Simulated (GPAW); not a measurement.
Two runs on Sr2HN (R-3m).

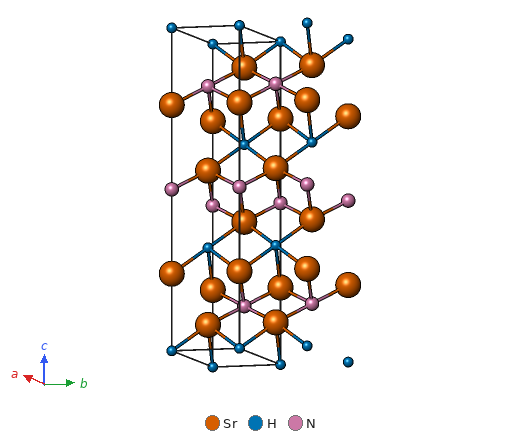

The structure (strontium orange, hydrogen blue, nitrogen pink). Bonds to atoms that aren't drawn are left out. 1×2×1 conventional cells are drawn. Some periodic images of atoms are drawn too.

```
Sr H N
1.0
     1.90675    1.10086    6.30226
    -1.90675    1.10086    6.30226
     0.00000   -2.20172    6.30226
Sr H N
2 1 1
Direct
  0.76126 0.76126 0.76126
  0.23874 0.23874 0.23874
  0.00000 0.00000 0.00000
  0.50000 0.50000 0.50000
```

The cell and positions are those that the Materials Project relaxed with its own functionals (PBE, PBE+U or r2SCAN), kept fixed.

The first (GPAW, G0W0 on LDA, PAW, 4×4×4 mesh, 124 bands, screening to 78 eV, Godby-Needs plasmon pole) moved the gap on the mesh from 1.71 eV to 2.42 eV.

**Question.** What gap does the second give (GPAW, G0W0 on LDA, PAW, 4×4×4 mesh, 124 bands, screening to 78 eV, full frequency, Hilbert transform)?

2.40 eV, that is −0.02 eV from the first. These two treatments agree here; that need not hold for other pole counts or grids.

These stock PAW sets were not made for GW.

In the G0W0 run levels were corrected at 2 k points alone, so a gap called «on the mesh» is the least over those, and an edge elsewhere would be missed.

Measured cost of this study's runs, whether or not they are used above (GPAW, LDA, Sr2HN, 4 atoms, cutoff 600 eV), all on 4 MPI ranks of Arm Neoverse V2, shared host:

| run | k-mesh | bands | screening cutoff | frequencies | wall time |
| --- | --- | --- | --- | --- | --- |
| SCF | 8×8×8 | – | – | – | 37 s |
| states at fixed density | 4×4×4 | 277 | – | – | 85 s |
| G0W0 | 4×4×4 | 124 | 78 eV | plasmon pole | 3 min |
| G0W0 | 4×4×4 | 124 | 78 eV | full frequency | 3.5 min |

Each time is that of one step. Some steps read the files of earlier runs, which need not all be listed here.

[Paths, hosts, dates, memory and timing lines, banners, echoed tables and standing remarks are left out of the program output.]

[Logs are printed without paths, hosts, clocks, repeated set-up lines and the standing remarks that a program may print on its own settings, such as how far it seeks lower states.]

[Runs of the session that timed out or met a known fault of the program may be left out.]

[Hosts, paths, dates, database ids (printed as entryN), source tags and the programs' standing remarks are cut or masked in the printed files.]
